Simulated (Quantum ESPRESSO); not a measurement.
# Collinear magnetic orders of Mn3GaC with Quantum ESPRESSO, part 2 of 3

Does Mn3GaC prefer parallel or opposed moments, or none?

Quantum ESPRESSO 7.5; PBE; plane waves with GBRV 1.5 PBE potentials, no spin-orbit coupling.

So far, absolute magnetization (μB): step 2 (run 1, typed as ferro +++) 6.73.

**3. Run 2 (antiferro q=(0,0,1/2) +−+−+−)**

This order needs a doubled cell of 10 atoms. The wavevector q is in fractions of the reciprocal vectors of the crystal's primitive cell, as the cells of these inputs are built from it; moments change sign between cells as cos(2π q·R).

pw.in reads:

```
&CONTROL
  calculation = 'scf'
  prefix = 'pwscf'
  outdir = './tmp'
  pseudo_dir = './pseudo'
  disk_io = 'nowf'
/
&SYSTEM
  ibrav = 0
  celldm(1) = 8
  nat = 10
  ntyp = 4
  ecutwfc = 40
  ecutrho = 280
  nbnd = 84
  occupations = 'smearing'
  smearing = 'fd'
  degauss = 0.00367493
  nspin = 2
  starting_magnetization(1) = 0.2333
  starting_magnetization(2) = -0.2333
  starting_magnetization(3) = 0
  starting_magnetization(4) = 0
/
&ELECTRONS
  conv_thr = 2d-08
  electron_maxstep = 150
  mixing_beta = 0.3
/
ATOMIC_SPECIES
Mn1    54.9380 mn_pbe_v1.5.uspp.F.UPF
Mn2    54.9380 mn_pbe_v1.5.uspp.F.UPF
Ga     69.7230 ga_pbe_v1.4.uspp.F.UPF
C      12.0110 c_pbe_v1.2.uspp.F.UPF
CELL_PARAMETERS alat
   0.9202966226928    0.0000000000000    0.0000000000000
   0.0000000000000    0.9202966226928    0.0000000000000
   0.0000000000000    0.0000000000000    1.8405932453855
ATOMIC_POSITIONS crystal
Mn1     0.0000000000    0.5000000000    0.2500000000
Mn2     0.0000000000    0.5000000000    0.7500000000
Mn1     0.5000000000    0.0000000000    0.2500000000
Mn2     0.5000000000    0.0000000000    0.7500000000
Mn1     0.5000000000    0.5000000000    0.0000000000
Mn2     0.5000000000    0.5000000000    0.5000000000
Ga      0.0000000000    0.0000000000    0.0000000000
Ga      0.0000000000    0.0000000000    0.5000000000
C       0.5000000000    0.5000000000    0.2500000000
C       0.5000000000    0.5000000000    0.7500000000
K_POINTS automatic
8 8 4 0 0 0
```

Command:

```sh
OMP_NUM_THREADS=1 mpirun -n 4 pw.x -nk 4 -in pw.in > pw.out
```

The program printed:

```text
[banner, memory and clock lines left out]
Program PWSCF v.7.5 starts

     Message from routine setup:
     using ibrav=0 with symmetry is DISCOURAGED, use correct ibrav instead

     bravais-lattice index     =            0
     lattice parameter (alat)  =       8.0000  a.u.
     unit-cell volume          =     798.1480 (a.u.)^3
     number of atoms/cell      =           10
     number of atomic types    =            4
     number of electrons       =       136.00
     number of Kohn-Sham states=           84
     kinetic-energy cutoff     =      40.0000  Ry
     charge density cutoff     =     280.0000  Ry
     scf convergence threshold =      2.0E-08
     mixing beta               =       0.3000
     number of iterations used =            8  plain     mixing
     Exchange-correlation= SLA  PW   PBE  PBE
                           (   1   4   3   4   0   0   0)

     celldm(1)=   8.000000  celldm(2)=   0.000000  celldm(3)=   0.000000
     celldm(4)=   0.000000  celldm(5)=   0.000000  celldm(6)=   0.000000

     crystal axes: (cart. coord. in units of alat)
               a(1) = (   0.920297   0.000000   0.000000 )
               a(2) = (   0.000000   0.920297   0.000000 )
               a(3) = (   0.000000   0.000000   1.840593 )

     reciprocal axes: (cart. coord. in units 2 pi/alat)
               b(1) = (  1.086606  0.000000  0.000000 )
               b(2) = (  0.000000  1.086606  0.000000 )
               b(3) = (  0.000000  0.000000  0.543303 )

     PseudoPot. # 1 for Mn read from file:
     mn_pbe_v1.5.uspp.F.UPF
     Pseudo is Ultrasoft + core correction, Zval = 15.0

     PseudoPot. # 2 for Mn read from file:
     mn_pbe_v1.5.uspp.F.UPF
     Pseudo is Ultrasoft + core correction, Zval = 15.0

     PseudoPot. # 3 for Ga read from file:
     ga_pbe_v1.4.uspp.F.UPF
     Pseudo is Ultrasoft + core correction, Zval = 19.0

     PseudoPot. # 4 for C  read from file:
     c_pbe_v1.2.uspp.F.UPF
     Pseudo is Ultrasoft + core correction, Zval =  4.0

     atomic species   valence    mass     pseudopotential
     Mn1              15.00    54.93800     Mn( 1.00)
     Mn2              15.00    54.93800     Mn( 1.00)
     Ga               19.00    69.72300     Ga( 1.00)
     C                 4.00    12.01100     C ( 1.00)

     Starting magnetic structure
     atomic species   magnetization
     Mn1             0.233
     Mn2            -0.233
     Ga              0.000
     C               0.000

      8 Sym. Ops. (no inversion) found

   Cartesian axes

     site n.     atom                  positions (alat units)
         1        Mn1    tau(   1) = (   0.0000000   0.4601483   0.4601483  )
         2        Mn2    tau(   2) = (   0.0000000   0.4601483   1.3804449  )
         3        Mn1    tau(   3) = (   0.4601483   0.0000000   0.4601483  )
         4        Mn2    tau(   4) = (   0.4601483   0.0000000   1.3804449  )
         5        Mn1    tau(   5) = (   0.4601483   0.4601483   0.0000000  )
         6        Mn2    tau(   6) = (   0.4601483   0.4601483   0.9202966  )
         7        Ga     tau(   7) = (   0.0000000   0.0000000   0.0000000  )
         8        Ga     tau(   8) = (   0.0000000   0.0000000   0.9202966  )
         9        C      tau(   9) = (   0.4601483   0.4601483   0.4601483  )
        10        C      tau(  10) = (   0.4601483   0.4601483   1.3804449  )

     number of k points=    45  Fermi-Dirac smearing, width (Ry)=  0.0037
                       cart. coord. in units 2pi/alat
        k(    1) = (   0.0000000   0.0000000   0.0000000), wk =   0.0039062
        k(    2) = (   0.0000000   0.0000000   0.1358258), wk =   0.0078125
        k(    3) = (   0.0000000   0.0000000  -0.2716515), wk =   0.0039062
        k(    4) = (   0.0000000   0.1358258   0.0000000), wk =   0.0156250
        k(    5) = (   0.0000000   0.1358258   0.1358258), wk =   0.0312500
        [... 40 further k-points ...]

     Dense  grid:    63087 G-vectors     FFT dimensions: (  40,  40,  80)

     Smooth grid:    27211 G-vectors     FFT dimensions: (  30,  30,  60)

     Check: negative core charge=   -0.000054
     Generating pointlists ...
     new r_m :   0.1898 (alat units)  1.5185 (a.u.) for type    1
     new r_m :   0.1898 (alat units)  1.5185 (a.u.) for type    2
     new r_m :   0.2684 (alat units)  2.1475 (a.u.) for type    3
     new r_m :   0.1898 (alat units)  1.5185 (a.u.) for type    4

     Initial potential from superposition of free atoms

     starting charge     130.9994, renormalised to     136.0000
     Starting wfcs are  110 randomized atomic wfcs

     Self-consistent Calculation

     iteration #  1     ecut=    40.00 Ry     beta= 0.30
     Davidson diagonalization with overlap
     ethr =  1.00E-02,  avg # of iterations =  2.2

     total energy              =   -2117.10591946 Ry
     estimated scf accuracy    <      18.57457197 Ry

     total magnetization       =    -0.00 Bohr mag/cell
     absolute magnetization    =    13.08 Bohr mag/cell

     iteration #  2     ecut=    40.00 Ry     beta= 0.30
     Davidson diagonalization with overlap
     ethr =  1.00E-02,  avg # of iterations =  2.1

     total energy              =   -2120.81669730 Ry
     estimated scf accuracy    <       0.53268030 Ry

     total magnetization       =     0.00 Bohr mag/cell
     absolute magnetization    =    17.03 Bohr mag/cell

     [... further iterations left out ...]

     iteration # 26     ecut=    40.00 Ry     beta= 0.30
     Davidson diagonalization with overlap
     ethr =  1.40E-10,  avg # of iterations =  2.0

     total energy              =   -2120.97672380 Ry
     estimated scf accuracy    <       0.00000003 Ry

     total magnetization       =     0.00 Bohr mag/cell
     absolute magnetization    =    13.18 Bohr mag/cell

     iteration # 27     ecut=    40.00 Ry     beta= 0.30
     Davidson diagonalization with overlap
     ethr =  2.51E-11,  avg # of iterations =  4.4

     Magnetic moment per site  (integrated on atomic sphere of radius R)
     atom   1 (R=0.190)  charge= 12.0121  magn=  1.7268
     atom   2 (R=0.190)  charge= 12.0121  magn= -1.7266
     atom   3 (R=0.190)  charge= 12.0121  magn=  1.7268
     atom   4 (R=0.190)  charge= 12.0121  magn= -1.7266
     atom   5 (R=0.190)  charge= 12.0115  magn=  1.9440
     atom   6 (R=0.190)  charge= 12.0115  magn= -1.9437
     atom   7 (R=0.268)  charge= 17.6294  magn= -0.0324
     atom   8 (R=0.268)  charge= 17.6294  magn=  0.0324
     atom   9 (R=0.190)  charge=  3.0798  magn= -0.0924
     atom  10 (R=0.190)  charge=  3.0798  magn=  0.0924

     End of self-consistent calculation

     [... lines left out ...]
     the Fermi energy is    15.8420 ev

!    total energy              =   -2120.97672387 Ry
     estimated scf accuracy    <       0.00000001 Ry
     smearing contrib. (-TS)   =      -0.00655647 Ry
     internal energy E=F+TS    =   -2120.97016739 Ry

     The total energy is F=E-TS. E is the sum of the following terms:
     one-electron contribution =   -1183.53645341 Ry
     hartree contribution      =     663.96432861 Ry
     xc contribution           =    -263.84485302 Ry
     ewald contribution        =   -1337.55318958 Ry

     total magnetization       =     0.00 Bohr mag/cell
     absolute magnetization    =    13.18 Bohr mag/cell

     convergence has been achieved in  27 iterations
```

Run time: 10 min. Hardware: 4 MPI ranks of Arm Neoverse N1, shared host; peak memory 1 GiB.

Spin moment in the atom's sphere by atom:

```csv
atom,spin moment in the atom's sphere (μB)
Mn1,1.73
Mn2,-1.73
Mn3,1.73
Mn4,-1.73
Mn5,1.94
Mn6,-1.94
Ga7,-0.03
Ga8,0.03
C9,-0.09
C10,0.09
```

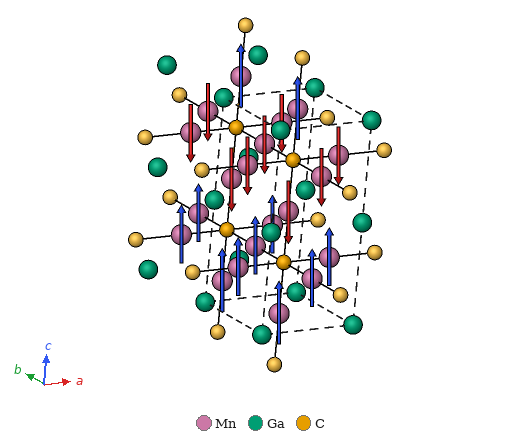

Spin moment in the atom's sphere as arrows, the longest 1.94 μB. Up and down stand for the sign. Arrows give size and sign along the axis of quantisation, drawn up and down the page. The two directions have two colours. 1×2×1 cells are drawn. Some periodic images of atoms are drawn too.

This step gave:

- smearing term TS: 0.08921 eV
- magnetization: 0 μB
- absolute magnetization: 13.18 μB
- final state: antiferromagnetic

**4. Run 3, typed as antiferro q=(0,1/2,1/2) +−+−+−**

This order needs a doubled cell of 10 atoms.

pw.in reads:

```
&CONTROL
  calculation = 'scf'
  prefix = 'pwscf'
  outdir = './tmp'
  pseudo_dir = './pseudo'
  disk_io = 'nowf'
/
&SYSTEM
  ibrav = 0
  celldm(1) = 8
  nat = 10
  ntyp = 4
  ecutwfc = 40
  ecutrho = 280
  nbnd = 84
  occupations = 'smearing'
  smearing = 'fd'
  degauss = 0.00367493
  nspin = 2
  starting_magnetization(1) = 0.2333
  starting_magnetization(2) = -0.2333
  starting_magnetization(3) = 0
  starting_magnetization(4) = 0
/
&ELECTRONS
  conv_thr = 2d-08
  electron_maxstep = 150
  mixing_beta = 0.3
/
ATOMIC_SPECIES
Mn1    54.9380 mn_pbe_v1.5.uspp.F.UPF
Mn2    54.9380 mn_pbe_v1.5.uspp.F.UPF
Ga     69.7230 ga_pbe_v1.4.uspp.F.UPF
C      12.0110 c_pbe_v1.2.uspp.F.UPF
CELL_PARAMETERS alat
   0.9202966226928    0.0000000000000    0.0000000000000
   0.0000000000000    1.8405932453855    0.0000000000000
   0.0000000000000    0.9202966226928    0.9202966226928
ATOMIC_POSITIONS crystal
Mn1     0.0000000000    0.0000000000    0.5000000000
Mn2     0.0000000000    0.5000000000    0.5000000000
Mn1     0.5000000000    0.7500000000    0.5000000000
Mn2     0.5000000000    0.2500000000    0.5000000000
Mn1     0.5000000000    0.2500000000    0.0000000000
Mn2     0.5000000000    0.7500000000    0.0000000000
Ga      0.0000000000    0.0000000000    0.0000000000
Ga      0.0000000000    0.5000000000    0.0000000000
C       0.5000000000    0.0000000000    0.5000000000
C       0.5000000000    0.5000000000    0.5000000000
K_POINTS automatic
8 4 8 0 0 0
```

The program printed:

```text
     [... lines left out ...]
Program PWSCF v.7.5 starts
     [... lines left out ...]
     number of atoms/cell      =           10
     [... lines left out ...]
     number of electrons       =       136.00
     number of Kohn-Sham states=           84
     kinetic-energy cutoff     =      40.0000  Ry
     charge density cutoff     =     280.0000  Ry
     scf convergence threshold =      2.0E-08
     [... lines left out ...]
      4 Sym. Ops. (no inversion) found
     [... lines left out ...]
     number of k points=    65  Fermi-Dirac smearing, width (Ry)=  0.0037
     [... lines left out ...]
     iteration # 20     ecut=    40.00 Ry     beta= 0.30
     [... lines left out ...]
     Magnetic moment per site  (integrated on atomic sphere of radius R)
     atom   1 (R=0.190)  charge= 12.0141  magn=  2.1812
     atom   2 (R=0.190)  charge= 12.0140  magn= -2.1811
     atom   3 (R=0.190)  charge= 12.0107  magn=  1.6970
     atom   4 (R=0.190)  charge= 12.0107  magn= -1.6971
     atom   5 (R=0.190)  charge= 12.0107  magn=  1.6971
     atom   6 (R=0.190)  charge= 12.0108  magn= -1.6971
     atom   7 (R=0.268)  charge= 17.6336  magn=  0.0039
     atom   8 (R=0.268)  charge= 17.6336  magn= -0.0039
     atom   9 (R=0.190)  charge=  3.0840  magn= -0.0386
     atom  10 (R=0.190)  charge=  3.0840  magn=  0.0386
     [... lines left out ...]
     the Fermi energy is    15.8605 ev
!    total energy              =   -2120.97920870 Ry
     estimated scf accuracy    <       0.00000001 Ry
     smearing contrib. (-TS)   =      -0.00575187 Ry
     [... lines left out ...]
     total magnetization       =    -0.00 Bohr mag/cell
     absolute magnetization    =    13.51 Bohr mag/cell
     convergence has been achieved in  20 iterations
```

It took 13 min on 4 MPI ranks; peak memory 1.2 GiB.

Spin moment in the atom's sphere by atom:

```csv
atom,spin moment in the atom's sphere (μB)
Mn1,2.18
Mn2,-2.18
Mn3,1.70
Mn4,-1.70
Mn5,1.70
Mn6,-1.70
Ga7,0.00
Ga8,0.00
C9,-0.04
C10,0.04
```

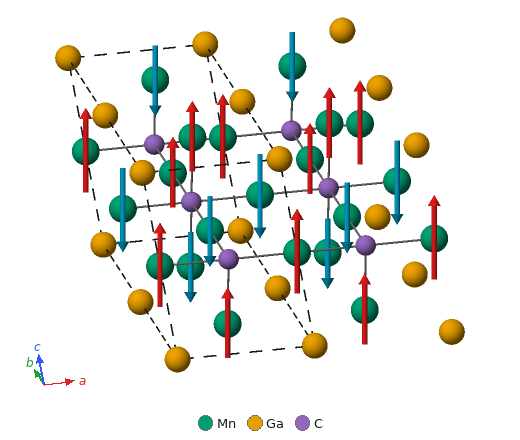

Spin moment in the atom's sphere as arrows, the longest 2.18 μB. Up and down stand for the sign. Arrows give size and sign along the axis of quantisation, drawn up and down the page. The two directions have two colours. 2×1×1 cells are drawn. Some periodic images of atoms are drawn too.

Read from the output:

```
smearing term TS       : 0.07826 eV
magnetization          : 0 μB
absolute magnetization : 13.51 μB
final state            : antiferromagnetic
```

**5. Run 4, typed as antiferro q=(0,0,1/2) +−−++−**

The cell is doubled to 10 atoms to hold this order.

pw.in reads:

```
&CONTROL
  calculation = 'scf'
  prefix = 'pwscf'
  outdir = './tmp'
  pseudo_dir = './pseudo'
  disk_io = 'nowf'
/
&SYSTEM
  ibrav = 0
  celldm(1) = 8
  nat = 10
  ntyp = 4
  ecutwfc = 40
  ecutrho = 280
  nbnd = 84
  occupations = 'smearing'
  smearing = 'fd'
  degauss = 0.00367493
  nspin = 2
  starting_magnetization(1) = 0.2333
  starting_magnetization(2) = -0.2333
  starting_magnetization(3) = 0
  starting_magnetization(4) = 0
/
&ELECTRONS
  conv_thr = 2d-08
  electron_maxstep = 150
  mixing_beta = 0.3
/
ATOMIC_SPECIES
Mn1    54.9380 mn_pbe_v1.5.uspp.F.UPF
Mn2    54.9380 mn_pbe_v1.5.uspp.F.UPF
Ga     69.7230 ga_pbe_v1.4.uspp.F.UPF
C      12.0110 c_pbe_v1.2.uspp.F.UPF
CELL_PARAMETERS alat
   0.9202966226928    0.0000000000000    0.0000000000000
   0.0000000000000    0.9202966226928    0.0000000000000
   0.0000000000000    0.0000000000000    1.8405932453855
ATOMIC_POSITIONS crystal
Mn1     0.0000000000    0.5000000000    0.2500000000
Mn2     0.0000000000    0.5000000000    0.7500000000
Mn2     0.5000000000    0.0000000000    0.2500000000
Mn1     0.5000000000    0.0000000000    0.7500000000
Mn1     0.5000000000    0.5000000000    0.0000000000
Mn2     0.5000000000    0.5000000000    0.5000000000
Ga      0.0000000000    0.0000000000    0.0000000000
Ga      0.0000000000    0.0000000000    0.5000000000
C       0.5000000000    0.5000000000    0.2500000000
C       0.5000000000    0.5000000000    0.7500000000
K_POINTS automatic
8 8 4 0 0 0
```

The program printed:

```text
     [... lines left out ...]
Program PWSCF v.7.5 starts
     [... lines left out ...]
     number of atoms/cell      =           10
     [... lines left out ...]
     number of electrons       =       136.00
     number of Kohn-Sham states=           84
     kinetic-energy cutoff     =      40.0000  Ry
     charge density cutoff     =     280.0000  Ry
     scf convergence threshold =      2.0E-08
     [... lines left out ...]
      8 Sym. Ops. (no inversion) found
     [... lines left out ...]
     number of k points=    45  Fermi-Dirac smearing, width (Ry)=  0.0037
     [... lines left out ...]
     iteration # 26     ecut=    40.00 Ry     beta= 0.30
     [... lines left out ...]
     Magnetic moment per site  (integrated on atomic sphere of radius R)
     atom   1 (R=0.190)  charge= 12.0100  magn=  2.0829
     atom   2 (R=0.190)  charge= 12.0100  magn= -2.0831
     atom   3 (R=0.190)  charge= 12.0100  magn= -2.0831
     atom   4 (R=0.190)  charge= 12.0100  magn=  2.0829
     atom   5 (R=0.190)  charge= 12.0119  magn=  1.2178
     atom   6 (R=0.190)  charge= 12.0119  magn= -1.2166
     atom   7 (R=0.268)  charge= 17.6327  magn= -0.0359
     atom   8 (R=0.268)  charge= 17.6327  magn=  0.0359
     atom   9 (R=0.190)  charge=  3.0844  magn= -0.0000
     atom  10 (R=0.190)  charge=  3.0844  magn= -0.0000
     [... lines left out ...]
     the Fermi energy is    15.8636 ev
!    total energy              =   -2120.97148091 Ry
     estimated scf accuracy    <          9.8E-09 Ry
     smearing contrib. (-TS)   =      -0.00563363 Ry
     [... lines left out ...]
     total magnetization       =     0.00 Bohr mag/cell
     absolute magnetization    =    13.10 Bohr mag/cell
     convergence has been achieved in  26 iterations
```

It took 10 min on 4 MPI ranks; peak memory 1 GiB.

Numbers from this step:

```yaml
smearing_term_ts: 0.07665 eV
magnetization: 0 μB
absolute_magnetization: 13.10 μB
final_state: antiferromagnetic
largest_moment: 2.083 μB
```

**6. Start 5: antiferro q=(1/2,1/2,1/2) +−+−+−**

The cell is doubled to 10 atoms to hold this order.

pw.in reads:

```
&CONTROL
  calculation = 'scf'
  prefix = 'pwscf'
  outdir = './tmp'
  pseudo_dir = './pseudo'
  disk_io = 'nowf'
/
&SYSTEM
  ibrav = 0
  celldm(1) = 8
  nat = 10
  ntyp = 4
  ecutwfc = 40
  ecutrho = 280
  nbnd = 84
  occupations = 'smearing'
  smearing = 'fd'
  degauss = 0.00367493
  nspin = 2
  starting_magnetization(1) = 0.2333
  starting_magnetization(2) = -0.2333
  starting_magnetization(3) = 0
  starting_magnetization(4) = 0
/
&ELECTRONS
  conv_thr = 2d-08
  electron_maxstep = 150
  mixing_beta = 0.3
/
ATOMIC_SPECIES
Mn1    54.9380 mn_pbe_v1.5.uspp.F.UPF
Mn2    54.9380 mn_pbe_v1.5.uspp.F.UPF
Ga     69.7230 ga_pbe_v1.4.uspp.F.UPF
C      12.0110 c_pbe_v1.2.uspp.F.UPF
CELL_PARAMETERS alat
   1.8405932453855    0.0000000000000    0.0000000000000
   0.9202966226928    0.9202966226928    0.0000000000000
   0.9202966226928    0.0000000000000    0.9202966226928
ATOMIC_POSITIONS crystal
Mn1     0.5000000000    0.5000000000    0.5000000000
Mn2     0.0000000000    0.5000000000    0.5000000000
Mn1     0.0000000000    0.0000000000    0.5000000000
Mn2     0.5000000000    0.0000000000    0.5000000000
Mn1     0.0000000000    0.5000000000    0.0000000000
Mn2     0.5000000000    0.5000000000    0.0000000000
Ga      0.0000000000    0.0000000000    0.0000000000
Ga      0.5000000000    0.0000000000    0.0000000000
C       0.7500000000    0.5000000000    0.5000000000
C       0.2500000000    0.5000000000    0.5000000000
K_POINTS automatic
4 8 8 0 0 0
```

The program printed:

```text
     [... lines left out ...]
Program PWSCF v.7.5 starts
     [... lines left out ...]
     number of atoms/cell      =           10
     [... lines left out ...]
     number of electrons       =       136.00
     number of Kohn-Sham states=           84
     kinetic-energy cutoff     =      40.0000  Ry
     charge density cutoff     =     280.0000  Ry
     scf convergence threshold =      2.0E-08
     [... lines left out ...]
     12 Sym. Ops., with inversion, found
     [... lines left out ...]
     number of k points=    35  Fermi-Dirac smearing, width (Ry)=  0.0037
     [... lines left out ...]
     iteration # 19     ecut=    40.00 Ry     beta= 0.30
     [... lines left out ...]
     Magnetic moment per site  (integrated on atomic sphere of radius R)
     atom   1 (R=0.190)  charge= 12.0068  magn=  1.6284
     atom   2 (R=0.190)  charge= 12.0068  magn= -1.6297
     atom   3 (R=0.190)  charge= 12.0068  magn=  1.6284
     atom   4 (R=0.190)  charge= 12.0068  magn= -1.6297
     atom   5 (R=0.190)  charge= 12.0068  magn=  1.6284
     atom   6 (R=0.190)  charge= 12.0068  magn= -1.6297
     atom   7 (R=0.268)  charge= 17.6307  magn=  0.0010
     atom   8 (R=0.268)  charge= 17.6307  magn= -0.0010
     atom   9 (R=0.190)  charge=  3.0797  magn=  0.0001
     atom  10 (R=0.190)  charge=  3.0797  magn=  0.0001
     [... lines left out ...]
     the Fermi energy is    15.7838 ev
!    total energy              =   -2120.97697219 Ry
     estimated scf accuracy    <       0.00000002 Ry
     smearing contrib. (-TS)   =      -0.00662913 Ry
     [... lines left out ...]
     total magnetization       =    -0.00 Bohr mag/cell
     absolute magnetization    =    11.78 Bohr mag/cell
     convergence has been achieved in  19 iterations
```

Wall time 9.4 min (4 MPI ranks); peak memory 1 GiB.

Read from the output:

- smearing term TS: 0.09019 eV
- magnetization: 0 μB
- absolute magnetization: 11.78 μB
- final state: antiferromagnetic
- largest moment: 1.630 μB

(Part 2 of 3 ends here.)

[Logs and program files are shortened in this print: banners, set-up blocks, solver, clock and traceback lines can be left out without a mark of their own.]

[Logs are printed without paths, hosts, clocks, repeated set-up lines and the standing remarks that a program may print on its own settings, such as how far it seeks lower states.]

[Hosts, paths, dates, database ids (printed as entryN), source tags and the programs' standing remarks are cut or masked in the printed files.]

[Where a cell is said to come from a database of computed structures, the database is the Materials Project.]
